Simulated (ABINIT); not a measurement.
# A GW run on AgBr (Bromargyrite) in ABINIT, with inputs changed

A base run on AgBr (Bromargyrite), then changed inputs.

Method: PBE and many-body steps on it, plane waves, in ABINIT 10.8.3.

### Step 1. Set-up

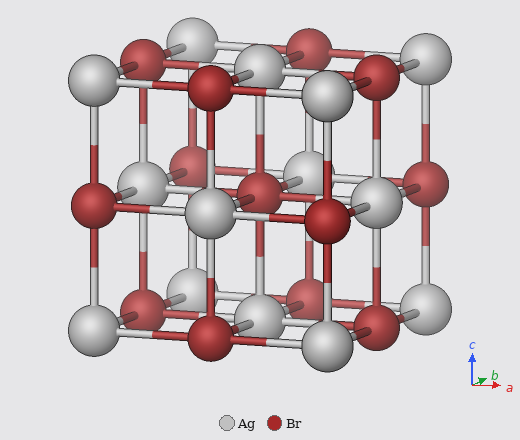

The starting structure, seen slightly off an axis (silver light grey, bromine red). This picture shows the conventional cell, with its axes. Some periodic images of atoms are drawn too.

Coordinates:

```cif
data_structure
_symmetry_space_group_name_H-M 'Fm-3m'
_symmetry_Int_Tables_number 225
_cell_length_a 5.7745
_cell_length_b 5.7745
_cell_length_c 5.7745
_cell_angle_alpha 90.000
_cell_angle_beta 90.000
_cell_angle_gamma 90.000
_cell_volume 192.55
loop_
_atom_site_label
_atom_site_type_symbol
_atom_site_symmetry_multiplicity
_atom_site_Wyckoff_symbol
_atom_site_fract_x
_atom_site_fract_y
_atom_site_fract_z
_atom_site_occupancy
Ag1 Ag 4 a 0.00000 0.00000 0.00000 1
Br1 Br 4 b 0.50000 0.00000 0.00000 1
```

The cell and positions come from the Crystallography Open Database and are kept as given unless a step says otherwise.

### Step 2. Screening, 4×4×4 mesh, 77 bands, screening to 136.1 eV

This step: ABINIT 10.8.3; RPA screening on PBE, plane waves, norm-conserving pseudopotentials.

The RPA dielectric matrix is built and inverted for each q.

run.abi reads:

```
acell 3*1.0 Angstrom
rprim 
  0.000000000000 2.887250000000 2.887250000000
  2.887250000000 0.000000000000 2.887250000000
  2.887250000000 2.887250000000 0.000000000000
ntypat 2
znucl 47 35
natom 2
typat 1 2
xred 
  0.000000000000 0.000000000000 0.000000000000
  0.500000000000 0.500000000000 0.500000000000
pp_dirpath "pseudos"
pseudos "Ag.upf, Br.upf"
ecut 37
ngkpt 4 4 4
nshiftk 1
shiftk 0 0 0
kptopt 1
chksymbreak 0
istwfk *1
occopt 1
irdwfk 1
optdriver 3
nband 77
ecuteps 5
inclvkb 2
awtr 1
symchi 1
indata_prefix "in"
outdata_prefix "out"
tmpdata_prefix "tmp"
```

Command:

```sh
$ OMP_NUM_THREADS=1 mpirun -n 8 abinit run.abi > log
```

Log:

```text
.Version 10.8.3 of ABINIT. v10.8.2 released Aug 2026.

 Symmetries : space group Fm -3 m (#225); Bravais cF (face-center cubic)
[... echo of the input left out ...]
== DATASET  1 ==================================================================
-   mpi_nproc: 8, omp_nthreads: 1 (-1 if OMP is not activated)

--- !DatasetInfo
iteration_state: {dtset: 1, }
dimensions: {natom: 2, nkpt: 8, mband: 77, nsppol: 1, nspinor: 1, nspden: 1, mpw: 3512, }
cutoff_energies: {ecut:  37.0, pawecutdg:  -1.0, }
electrons: {nelect:   2.60000000E+01, charge:   0.00000000E+00, occopt:   1.00000000E+00, tsmear:   1.00000000E-02, }

 SCREENING: Calculation of the susceptibility and dielectric matrices

 Based on a program developped by R.W. Godby, V. Olevano, G. Onida, and L. Reining.
 Incorporated in ABINIT by V. Olevano, G.-M. Rignanese, and M. Torrent.
.Using double precision arithmetic ; gwpc =  8

[... cell and pseudopotentials left out ...]
--------------------------------------------------------------------------------

 ==== K-mesh for the wavefunctions ====
 Number of points in the irreducible wedge :     8
[... list of points left out ...]
 Together with 48 symmetry operations and time-reversal symmetry
 yields    64 points in the full Brillouin Zone.

 ==== Q-mesh for the screening function ====
 Number of points in the irreducible wedge :     8
[... list of points left out ...]
 Together with 48 symmetry operations and time-reversal symmetry
 yields    64 points in the full Brillouin Zone.

 setmesh: FFT mesh size selected  =    30x   30x   30
          total number of points  =        27000

 vcoul_init : cutoff-mode = AUXILIARY_FUNCTION
 q-points for optical limit:   1
     1)      0.000010    0.000020    0.000030

- screening: taking advantage of time-reversal symmetry
- Maximum band index for partially occupied states nbvw = 13
- Remaining bands to be divided among processors   nbcw = 64
- Number of bands treated by each node ~8

 Number of electrons calculated from density =   26.0000; Expected =   26.0000
 average of density, n =  0.080038
 r_s =    1.4395
 omega_plasma =   27.2899 [eV]

 calculating chi0 at frequencies [eV] :
  1    0.000000E+00    0.000000E+00
  2    0.000000E+00    2.728993E+01

--------------------------------------------------------------------------------
  q-point number  1        q = ( 0.000000, 0.000000, 0.000000) [r.l.u.]
--------------------------------------------------------------------------------
[... chi0 elements left out ...]
 For q-point:  0.000010 0.000020 0.000030
  dielectric constant =   6.7287
  dielectric constant without local fields =   7.2606

  Average fulfillment of the sum rule on Im[epsilon] for q-point    1 :     57.00  [%]
[... wings left out ...]
  q-point number  2        q = ( 0.250000, 0.000000, 0.000000) [r.l.u.]
--------------------------------------------------------------------------------
[... chi0 elements left out ...]
  Average fulfillment of the sum rule on Im[epsilon] for q-point    2 :     72.38  [%]

 [... 6 further q-points ...]
```

Wall time 13 s (8 MPI ranks of Arm Neoverse V1, shared host); peak memory 1.3 GiB; 1.7 min of CPU time.

This step gave:

| Quantity | Value |
| --- | --- |
| ε∞ with local fields, on this mesh, along the program's q direction | 6.729 |
| the same without local fields | 7.261 |
| plasma frequency | 27.29 eV |
| plane waves in the screening matrix | 169 |

Local fields lower ε∞ by 7 %. On a Γ-centred mesh this coarse the value itself is usually too large, while a short band sum pulls it down.

### Step 3. Base

The self-energy is evaluated for the states that the input lists, and the levels follow from it, in one-shot runs by the linearised quasiparticle equation.

This step: G0W0 on PBE, plane waves, norm-conserving pseudopotentials.

Edit run.abi of step 2 so:

```diff
@@ -23,8 +23,17 @@
 irdwfk 1
-optdriver 3
+optdriver 4
 nband 77
+gwcalctyp 0
+ecutsigx 37
+symsigma 1
+nkptgw 2
+kptgw 
+  0.5000000000 0.0000000000 0.0000000000
+  0.0000000000 0.0000000000 0.0000000000
+bdgw 
+  12 15
+  11 17
 ecuteps 5
-inclvkb 2
-awtr 1
-symchi 1
+irdscr 1
+ppmodel 1
 indata_prefix "in"
```

Log:

```text
.Version 10.8.3 of ABINIT. v10.8.2 released Aug 2026.

 Symmetries : space group Fm -3 m (#225); Bravais cF (face-center cubic)
[... echo of the input left out ...]
== DATASET  1 ==================================================================
-   mpi_nproc: 8, omp_nthreads: 1 (-1 if OMP is not activated)

--- !DatasetInfo
iteration_state: {dtset: 1, }
dimensions: {natom: 2, nkpt: 8, mband: 77, nsppol: 1, nspinor: 1, nspden: 1, mpw: 3512, }
cutoff_energies: {ecut:  37.0, pawecutdg:  -1.0, }
electrons: {nelect:   2.60000000E+01, charge:   0.00000000E+00, occopt:   1.00000000E+00, tsmear:   1.00000000E-02, }

 SIGMA: Calculation of the GW corrections

 Based on a program developped by R.W. Godby, V. Olevano, G. Onida, and L. Reining.
 Incorporated in ABINIT by V. Olevano, G.-M. Rignanese, and M. Torrent.
.Using double precision arithmetic ; gwpc =  8

[... cell and pseudopotentials left out ...]
--------------------------------------------------------------------------------

 ==== K-mesh for the wavefunctions ====
 Number of points in the irreducible wedge :     8
[... list of points left out ...]
 Together with 48 symmetry operations and time-reversal symmetry
 yields    64 points in the full Brillouin Zone.

 ==== Q-mesh for screening function ====
 Number of points in the irreducible wedge :     8
[... list of points left out ...]
 Together with 48 symmetry operations and time-reversal symmetry
 yields    64 points in the full Brillouin Zone.

 vcoul_init : cutoff-mode = AUXILIARY_FUNCTION
 q-points for optical limit:   1
     1)      0.000010    0.000020    0.000030
 setmesh: FFT mesh size selected  =    45x   45x   45
          total number of points  =        91125

 Number of electrons calculated from density =   26.0000; Expected =   26.0000
 average of density, n =  0.080038
 r_s =    1.4395
 omega_plasma =   27.2899 [eV]

 === KS Band Gaps ===
  >>>> For spin  1
   Minimum direct gap =   2.5442 [eV], located at k-point      :   0.0000  0.0000  0.0000
   Fundamental gap    =   0.6764 [eV], Top of valence bands at :   0.5000  0.0000  0.0000
                                       Bottom of conduction at :   0.0000  0.0000  0.0000
 SIGMA fundamental parameters:
 PLASMON POLE MODEL  1
 number of plane-waves for SigmaX                 3479
 number of plane-waves for SigmaC and W            169
 number of plane-waves for wavefunctions          3479
 number of bands                                    77
 number of independent spin polarizations            1
 number of spinorial components                      1
 number of k-points in IBZ                           8
 number of q-points in IBZ                           8
 number of symmetry operations                      48
 number of k-points in BZ                           64
 number of q-points in BZ                           64
 number of frequencies for dSigma/dE                 9
 frequency step for dSigma/dE [eV]                0.25
 number of omega for Sigma on real axis              0
 max omega for Sigma on real axis  [eV]           0.00
 zcut for avoiding poles [eV]                     0.10

 EPSILON^-1 parameters (SCR file):
 dimension of the eps^-1 matrix on file            169
 dimension of the eps^-1 matrix used               169
 number of plane-waves for wavefunctions          3479
 number of bands                                    77
 number of q-points in IBZ                           8
 number of frequencies                               2
 number of real frequencies                          1
 number of imag frequencies                          1

 matrix elements of self-energy operator (all in [eV])

 Perturbative Calculation

--- !SelfEnergy_ee
iteration_state: {dtset: 1, }
kpoint     : [   0.500,    0.000,    0.000, ]
spin       : 1
KS_gap     :    3.789
QP_gap     :    4.494
Delta_QP_KS:    0.705
data: !SigmaeeData |
     Band     E0 <VxcDFT>   SigX SigC(E0)      Z dSigC/dE  Sig(E)    E-E0       E
       12   4.662 -19.756 -24.013   3.634   0.799  -0.252 -20.254  -0.498   4.164
       13   4.662 -19.756 -24.013   3.634   0.799  -0.252 -20.254  -0.498   4.164
       14   8.451  -8.729  -4.696  -3.784   0.832  -0.202  -8.522   0.208   8.659
       15  11.151 -13.263  -7.266  -4.795   0.799  -0.251 -12.302   0.961  12.112

--- !SelfEnergy_ee
iteration_state: {dtset: 1, }
kpoint     : [   0.000,    0.000,    0.000, ]
spin       : 1
KS_gap     :    2.544
QP_gap     :    3.629
Delta_QP_KS:    1.085
data: !SigmaeeData |
     Band     E0 <VxcDFT>   SigX SigC(E0)      Z dSigC/dE  Sig(E)    E-E0       E
       11   2.794 -13.189 -16.662   2.616   0.798  -0.254 -13.872  -0.684   2.111
       12   2.794 -13.189 -16.662   2.616   0.798  -0.254 -13.872  -0.684   2.111
       13   2.794 -13.189 -16.662   2.616   0.798  -0.254 -13.872  -0.684   2.111
       14   5.338 -10.519  -6.429  -3.604   0.826  -0.210 -10.118   0.402   5.740
       15  14.594 -11.297  -6.448  -4.163   0.818  -0.222 -10.735   0.562  15.156
       16  14.594 -11.297  -6.448  -4.163   0.818  -0.222 -10.735   0.562  15.156
       17  14.594 -11.297  -6.448  -4.163   0.818  -0.222 -10.735   0.562  15.156

== END DATASET(S) ==============================================================
================================================================================

 -outvars: echo values of variables after computation  --------
           etotal      0.0000000000E+00
            nband          77
             nkpt           8
          spgroup         225
 [... the other variables as echoed above ...]

 Calculation completed.
```

Elapsed: 4.9 s, on 8 MPI ranks; peak memory 1.3 GiB; 39 s of CPU time.

Numbers from this step:

- G0W0 gap on the points computed: 1.576 eV
- starting gap on the mesh: 0.6762 eV
- k of the valence top: 0.5, 0, 0
- k of the conduction bottom: 0, 0, 0
- Z at the valence top: 0.799
- Z at the conduction bottom: 0.826
- least direct G0W0 gap on the computed points: 3.629 eV

The gap on the mesh goes from 0.68 eV to 1.58 eV, a correction of +0.90 eV.

### Step 4. No symmetry in the self-energy

Edit run.abi of step 3 so:

```diff
@@ -27,3 +27,3 @@
 ecutsigx 37
-symsigma 1
+symsigma 0
 nkptgw 2
```

Log:

```text
.Version 10.8.3 of ABINIT. v10.8.2 released Aug 2026.

 Symmetries : space group Fm -3 m (#225); Bravais cF (face-center cubic)
[... echo of the input left out ...]
== DATASET  1 ==================================================================
-   mpi_nproc: 8, omp_nthreads: 1 (-1 if OMP is not activated)

--- !DatasetInfo
iteration_state: {dtset: 1, }
dimensions: {natom: 2, nkpt: 8, mband: 77, nsppol: 1, nspinor: 1, nspden: 1, mpw: 3512, }
cutoff_energies: {ecut:  37.0, pawecutdg:  -1.0, }
electrons: {nelect:   2.60000000E+01, charge:   0.00000000E+00, occopt:   1.00000000E+00, tsmear:   1.00000000E-02, }

 SIGMA: Calculation of the GW corrections

 Based on a program developped by R.W. Godby, V. Olevano, G. Onida, and L. Reining.
 Incorporated in ABINIT by V. Olevano, G.-M. Rignanese, and M. Torrent.
.Using double precision arithmetic ; gwpc =  8

[... cell and pseudopotentials left out ...]
--------------------------------------------------------------------------------

 ==== K-mesh for the wavefunctions ====
 Number of points in the irreducible wedge :     8
[... list of points left out ...]
 Together with 48 symmetry operations and time-reversal symmetry
 yields    64 points in the full Brillouin Zone.

 ==== Q-mesh for screening function ====
 Number of points in the irreducible wedge :     8
[... list of points left out ...]
 Together with 48 symmetry operations and time-reversal symmetry
 yields    64 points in the full Brillouin Zone.

 vcoul_init : cutoff-mode = AUXILIARY_FUNCTION
 q-points for optical limit:   1
     1)      0.000010    0.000020    0.000030
 setmesh: FFT mesh size selected  =    45x   45x   45
          total number of points  =        91125

 Number of electrons calculated from density =   26.0000; Expected =   26.0000
[...]
number of omega for Sigma on real axis              0
 max omega for Sigma on real axis  [eV]           0.00
 zcut for avoiding poles [eV]                     0.10

 EPSILON^-1 parameters (SCR file):
 dimension of the eps^-1 matrix on file            169
 dimension of the eps^-1 matrix used               169
 number of plane-waves for wavefunctions          3479
 number of bands                                    77
 number of q-points in IBZ                           8
 number of frequencies                               2
 number of real frequencies                          1
 number of imag frequencies                          1

 matrix elements of self-energy operator (all in [eV])

 Perturbative Calculation

--- !SelfEnergy_ee
iteration_state: {dtset: 1, }
kpoint     : [   0.500,    0.000,    0.000, ]
spin       : 1
KS_gap     :    3.789
QP_gap     :    4.494
Delta_QP_KS:    0.705
data: !SigmaeeData |
     Band     E0 <VxcDFT>   SigX SigC(E0)      Z dSigC/dE  Sig(E)    E-E0       E
       12   4.662 -19.756 -24.013   3.633   0.799  -0.252 -20.254  -0.498   4.164
       13   4.662 -19.756 -24.013   3.634   0.799  -0.252 -20.254  -0.497   4.165
       14   8.451  -8.729  -4.696  -3.784   0.832  -0.202  -8.522   0.208   8.659
[...]
--- !SelfEnergy_ee
iteration_state: {dtset: 1, }
kpoint     : [   0.000,    0.000,    0.000, ]
spin       : 1
KS_gap     :    2.544
QP_gap     :    3.629
Delta_QP_KS:    1.085
data: !SigmaeeData |
     Band     E0 <VxcDFT>   SigX SigC(E0)      Z dSigC/dE  Sig(E)    E-E0       E
[...]
16  14.594 -11.297  -6.448  -4.162   0.818  -0.222 -10.735   0.562  15.157
       17  14.594 -11.297  -6.448  -4.163   0.818  -0.222 -10.735   0.562  15.156

== END DATASET(S) ==============================================================
================================================================================

 -outvars: echo values of variables after computation  --------
           etotal      0.0000000000E+00
            nband          77
             nkpt           8
          spgroup         225
 [... the other variables as echoed above ...]

 Calculation completed.
```

The job ended after 16 s (8 MPI ranks; peak memory 1.3 GiB).

This step gave:

- G0W0 gap on the points computed: 1.575 eV
- starting gap on the mesh: 0.6762 eV
- k of the valence top: 0.5, 0, 0
- k of the conduction bottom: 0, 0, 0
- Z at the valence top: 0.799
- Z at the conduction bottom: 0.826
- least direct G0W0 gap on the computed points: 3.629 eV

Against G0W0 in ABINIT (4×4×4 mesh, 77 bands, screening to 136.1 eV, Godby-Needs plasmon pole), the gap moves by −0.001 eV.

### Step 5. Broadening of the poles

Edit run.abi of step 4 so:

```diff
@@ -27,3 +27,3 @@
 ecutsigx 37
-symsigma 0
+symsigma 1
 nkptgw 2
@@ -38,2 +38,3 @@
 ppmodel 1
+zcut 0.01 eV
 indata_prefix "in"
```

Log:

```text
.Version 10.8.3 of ABINIT. v10.8.2 released Aug 2026.

 Symmetries : space group Fm -3 m (#225); Bravais cF (face-center cubic)
[... echo of the input left out ...]
== DATASET  1 ==================================================================
-   mpi_nproc: 8, omp_nthreads: 1 (-1 if OMP is not activated)

--- !DatasetInfo
iteration_state: {dtset: 1, }
dimensions: {natom: 2, nkpt: 8, mband: 77, nsppol: 1, nspinor: 1, nspden: 1, mpw: 3512, }
cutoff_energies: {ecut:  37.0, pawecutdg:  -1.0, }
[...]
Band     E0 <VxcDFT>   SigX SigC(E0)      Z dSigC/dE  Sig(E)    E-E0       E
[...]
16  14.594 -11.297  -6.448  -4.161   0.819  -0.221 -10.733   0.564  15.158
       17  14.594 -11.297  -6.448  -4.161   0.819  -0.221 -10.733   0.564  15.158

== END DATASET(S) ==============================================================
================================================================================

 -outvars: echo values of variables after computation  --------
           etotal      0.0000000000E+00
            nband          77
             nkpt           8
          spgroup         225
 [... the other variables as echoed above ...]

 Calculation completed.
```

Wall time 4.9 s (8 MPI ranks); peak memory 1.3 GiB.

This step gave:

* G0W0 gap on the points computed: 1.576 eV
* starting gap on the mesh: 0.6762 eV
* k of the valence top: 0.5, 0, 0
* k of the conduction bottom: 0, 0, 0
* least direct G0W0 gap on the computed points: 3.629 eV

Against G0W0 in ABINIT (4×4×4 mesh, 77 bands, screening to 136.1 eV, Godby-Needs plasmon pole), the gap moves by +0.000 eV.

(Continued in part 2 of 2.)

[Paths, hosts, dates, memory and timing lines, banners, echoed tables and standing remarks are left out of the program output.]

[Logs are printed without paths, hosts, clocks, repeated set-up lines and the standing remarks that a program may print on its own settings, such as how far it seeks lower states.]

[Runs of the session that timed out or met a known fault of the program may be left out.]

[Hosts, paths, dates, database ids (printed as entryN), source tags and the programs' standing remarks are cut or masked in the printed files.]

[G0W0 gaps are taken among the corrected bands and points alone; a level outside them can change the order at an edge.]

[Where the unnamed code stands beside ABINIT at settings called matched, ABINIT's density can come from a denser mesh and the files from another edition; pairs whose starting gaps differed by over 0.03 eV were left out, so agreement reads better than it is.]
